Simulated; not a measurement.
**Run report: Si, single-point calculation**

System: Si (Fmmm, 4 atoms in the cell).
Method: DFT r2SCAN, scalar-relativistic, plane waves, PAW, no spin polarisation.

The structure derives from a Materials Project entry. Figures and captions count atoms from 1; the log counts them from 0 in places.

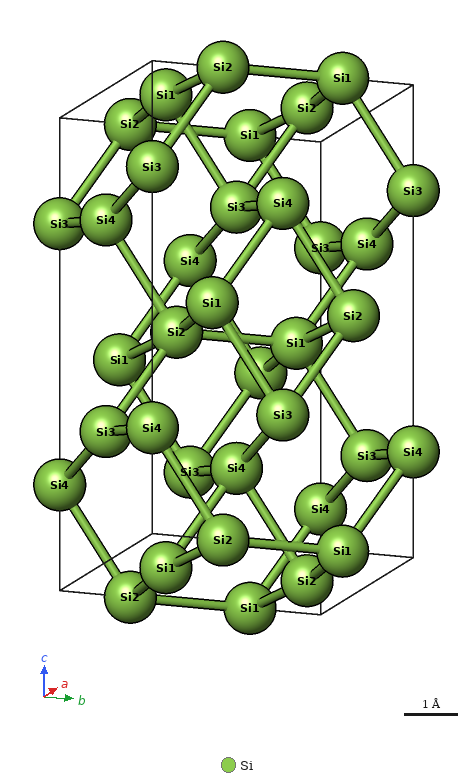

The input geometry (ball-and-stick view of the cell 4 times as large as that of the calculation, set on its symmetry axes, seen at an oblique angle; atoms are numbered from 1 in the order of the input). An atom can appear more than once, as a periodic image.

## The input
```yaml
crystal:
  lattice:
    - [0.0, 2.6709151044, 4.6491148938]
    - [2.4503381364, 0.0, 4.6491148938]
    - [2.4503381364, 2.6709151044, 0.0]
  atoms:
    - { symbol: Si, position: [0.7293097828, 0.2706902172, 0.7293097828] }
    - { symbol: Si, position: [0.2706902172, 0.7293097828, 0.2706902172] }
    - { symbol: Si, position: [0.7762384754, 0.7762384754, 0.2237615246] }
    - { symbol: Si, position: [0.2237615246, 0.2237615246, 0.7762384754] }
basis:
  ecutwfc: 500
kpoints:
  mp_grid: { grid: [14, 14, 14] }
hamiltonian:
  xc: r2scan
scf:
  occupations: { method: gaussian, width: 0.15 }
output:
  forces: true
  stress: true
  eigenvalues: true
```

Run on 1 thread of AMD EPYC (Zen 3), 189 GiB of memory available, shared host.

Command:
```bash
dft run input.yaml --threads 1 --pin off --max-ram 2560MiB --backend cpu --events-out ev --progress --plain --runs-dir out
```

## Output
```
Engine: dft, x86_64-unknown-linux-gnu
Pseudopotentials: kind: paw
Pseudopotential: Si, paw, valence charge 4, recommended cutoff 500 eV (meta_gga), Si.paw
Functional definition: r2SCAN
  parameter k0 = 0.174
  parameter k1 = 0.065
  parameter a1 = 4.9479
  exchange = r2scan_x(k0 = k0, k1 = k1, a1 = a1)
  correlation = r2scan_c
Crystal: 4 atoms, lattice volume = 60.854 Å³
Basis set: ecut = 500 eV, 1569 PW (Γ), exchange–correlation on 160×160×108 points (64 copies of the dense FFT grid, shifted against one another)
Bands: 12, of which v1, the nominal top of the filled ones, is band 8 counted from 1 (7 counted from 0)
Symmetry: 8 space group operations
Space group: Fmmm (ITA 69), of the structure as read, at distance tolerance 3.9e-5 Å
k-points: 428 of 2744
Non-local potential: Si, projectors of the file, l = 0: 2, l = 1: 2, l = 2: 2
PAW form: soft (Blöchl's): semilocal exchange-correlation on the pseudo side does not see the compensation charge
PAW frozen core: Si, regenerated for the run's functional (the file was generated under x = pbe(κ = 0.804, μ = 0.2195149727645171), c = pbe(β = 0.06672455060314922))
PAW one-centre angular grid: Si, 302 points (default); XC on 160 Gauss nodes
Initial density: superposition of atomic densities (neutral atoms: chi_scale 0, normalization atom), corrected by the library's trained network
Initial wavefunctions: pseudopotential atomic-orbital guess
Functional: x = r2scan, c = r2scan; τ floored in thin density (d = 2e-4 eV/Å³)
SCF iter   1: F=—  HF=-2554.451885 eV  |F-HF|=—  |Δ(HF+E_count)|=         —  Δρ=4.38e-3  dr2=7.95e-3  dr2_τ=1.93e-2  ethr=1.77e-3  ⟨swp⟩=5.4  Hψ=34194  notcnv=0
preconditioner: auto → Kerker (q_TF=auto, 2.184 Å⁻¹)  [metal: Δε(μ)=0.010 eV  Ē_g=8.551 eV  σ=0.150 eV  W_gap=0.04  n_scr=10 (ndim 8)  ℏωp=19.0 eV  f_vac=0.000  D(μ)=1.21/eV (n_scr^D=10)]
SCF iter   2: F=—  HF=-2554.543808 eV  |F-HF|=—  |Δ(HF+E_count)|=   9.19e-2  Δρ=3.37e-3  dr2=4.37e-3  dr2_τ=1.93e-5  ethr=4.97e-5  ⟨swp⟩=2.0  Hψ=13656  notcnv=0  defer=37
SCF iter   3: F=—  HF=-2554.546787 eV  |F-HF|=—  |Δ(HF+E_count)|=   2.98e-3  Δρ=1.63e-4  dr2=1.01e-5  dr2_τ=8.44e-6  ethr=2.73e-5  ⟨swp⟩=2.0  Hψ=8488  notcnv=0  defer=37
SCF iter   4: F=—  HF=-2554.546886 eV  |F-HF|=—  |Δ(HF+E_count)|=   9.85e-5  Δρ=6.41e-5  dr2=1.82e-6  dr2_τ=2.01e-8  ethr=6.30e-8  ⟨swp⟩=2.0  Hψ=8613  notcnv=0  defer=37
iter 5 did not close the SCF: its close was put off for the readings that it lacked (scf_convergence_deferred on its scf_iter line)
SCF iter   5: F=-2554.546888 eV  HF=-2554.546888 eV  |F-HF|=4.15e-8  |Δ(HF+E_count)|=   2.33e-6  Δρ=1.03e-5  dr2=4.64e-8  dr2_τ=9.97e-10  ethr=1.14e-8  ⟨swp⟩=2.0  Hψ=8549  notcnv=0  defer=37
SCF iter   6: F=-2554.546888 eV  HF=-2554.546888 eV  |F-HF|=2.26e-9  |Δ(HF+E_count)|=   4.92e-8  Δρ=2.07e-6  dr2=1.99e-9  dr2_τ=1.40e-11  ethr=2.90e-10  ⟨swp⟩=2.9  Hψ=20816  notcnv=0
the search or the solves at the SCF's close seem to have found levels that the self-consistency loop had missed (the run counts 1). By its estimate they hold under 1e-12 electrons; where the run keeps them, the occupations were computed again with them
SCF 1 converged in 6 iterations: F = -2554.546888 eV  dr2 = 1.99e-9
  greatest PAW one-centre occupation: 0.664 electrons in one spin orbital (limit 2), on the Si atom at site 1 (counted from 0), in its partial waves of l = 0
SCF converged after 6 iterations
Free energy (F): -2554.546888 eV
Harris-Foulkes:  -2554.546888 eV  (|F-HF|=2.26e-9)
Internal energy: -2554.533294 eV  (E = F + TS)
E sigma→0 (E₀):  -2554.540091 eV
Entropy (-TS):   -0.013595 eV (-3.399 meV/atom)
Fermi energy:    9.742850 eV
--- Per-component energies (eV) ---
  E_band       = 63.746659
  E_kinetic    = 164.572567
  E_local      = -5.812381  (includes V_loc(G=0)·N_el)
  E_nonlocal   = 98.068920
  E_hartree    = 4.982402
  E_xc         = -207.984560
  E_vxc        = -202.746411  (∫ρ·V_xc dr)
  E_paw        = -2076.658512  (= ΣΔE_a)
  E_vpaw       = -8.683566  (= ΣTr[D̂ρ^β])
  E_aug_tail   = 0.000019  (compensation charges beyond the density's cutoff)
  E_vtau       = 8.382797  (kinetic-family band-sum trace: ∫τ·v_τ [+ j·A + Jᵃ·Aᵃ] dr)
  E_ewald      = -531.396017
  E_core_change = -0.305732  (= ΣΔE_core)
  E_smearing   = -0.013595  (= −TS)
  E_closure    = -0.000000  (closes the sum)
  Σ components = -2554.546888   (vs F -2554.546888, Δ=0.00e0)
--- Forces (eV/Å), atoms counted from 1 ---
  atom   1  Si     0.00000000    -0.00042044     0.00000000
  atom   2  Si     0.00000000     0.00042044    -0.00000000
  atom   3  Si     0.00000000     0.00000000    -0.02044818
  atom   4  Si     0.00000000    -0.00000000     0.02044818
  max |Σ_I F_I| component: 3.47e-18 eV/Å
--- Stress (GPa, compression-positive) ---
        0.083807       0.000000      -0.000000
        0.000000       0.072653       0.000000
       -0.000000       0.000000      -0.188650
  P = ⅓ Tr σ = -0.0107 GPa (-0.107 kbar)
--- Band table (eV; the first three rows and the last of 428) ---
  k-point 0: bands = ["-4.7958", "1.6698", "2.6522", "6.7401", "7.1003", "7.3517", "7.6290", "7.7945", "8.2127", "11.3446", "11.8255", "15.0446"]
  k-point 1: bands = ["-4.7275", "1.5369", "2.9093", "6.0132", "6.5552", "7.0837", "7.4224", "8.5320", "8.9443", "11.7011", "12.2061", "14.2817"]
  k-point 2: bands = ["-4.5227", "1.3359", "3.4643", "4.6565", "5.6006", "7.1161", "7.5351", "9.2692", "9.6990", "12.5391", "13.1758", "13.4457"]
  k-point 427: bands = ["-3.1846", "-2.8859", "5.6000", "5.7534", "6.9400", "7.1207", "9.9108", "10.7805", "11.6224", "12.5007", "12.9119", "13.1827"]
```

## Results in brief

| quantity | value |
| --- | --- |
| outcome | converged |
| space group (tolerance 0.01 Å) | Fmmm (69) |
| electrons treated | 16 |
| free energy | −2554.5469 eV |
| Fermi energy | 9.743 eV |
| gap on the k-point mesh | none (metallic) |
| pressure | −0.01 GPa |
| largest force (length of the vector) | 0.020 eV/Å |
| wall time | 3 min |
| peak memory | 0.81 GiB |
